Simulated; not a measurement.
# Bands of MoSe₂ along high-symmetry lines

Three layers of MoSe₂, a = 3.288 Å in the plane. These bands were calculated with the LDA functional and spin–orbit coupling (a plane-wave cutoff of 420 eV and 12 × 12 × 1 k-points). Dots are the computed points. Zero is the top of the valence band.

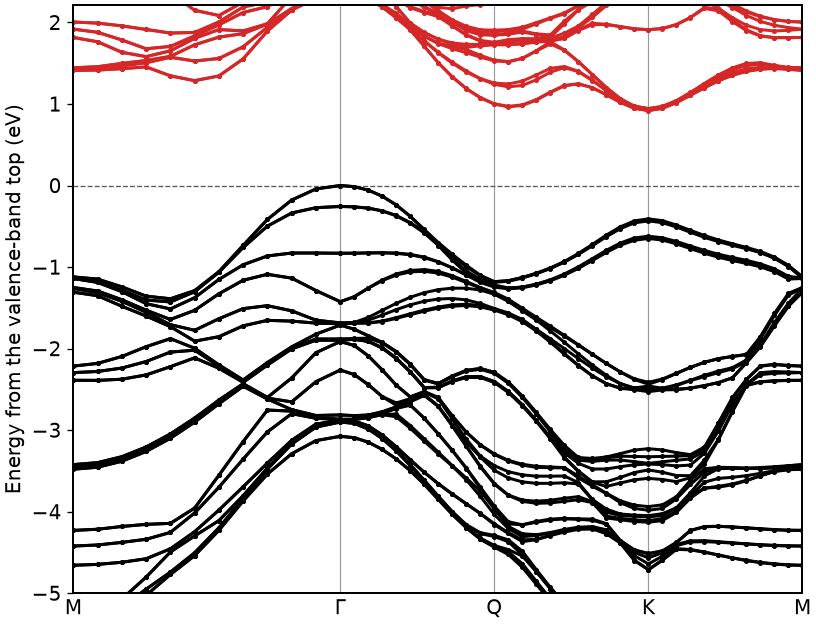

## Exercises

1. Where on the path does the valence band peak?
2. Where does the lowest empty state lie?
3. Is the gap on this path direct, and how large is it?

## Answers

1. At Γ.
2. At K.
3. Indirect, 0.92 eV; the smallest vertical gap is 1.33 eV.

Gaps from LDA tend to fall short of measured ones, often by a third or more.

Run time: 9.5 min on 4 threads of Intel Xeon at 2.50GHz (Skylake/Cascade Lake), shared host (SCF and bands, LDA+D3(BJ), spin-orbit, MoSe2, 9 atoms, k-mesh 12×12×1, cutoff 420 eV).
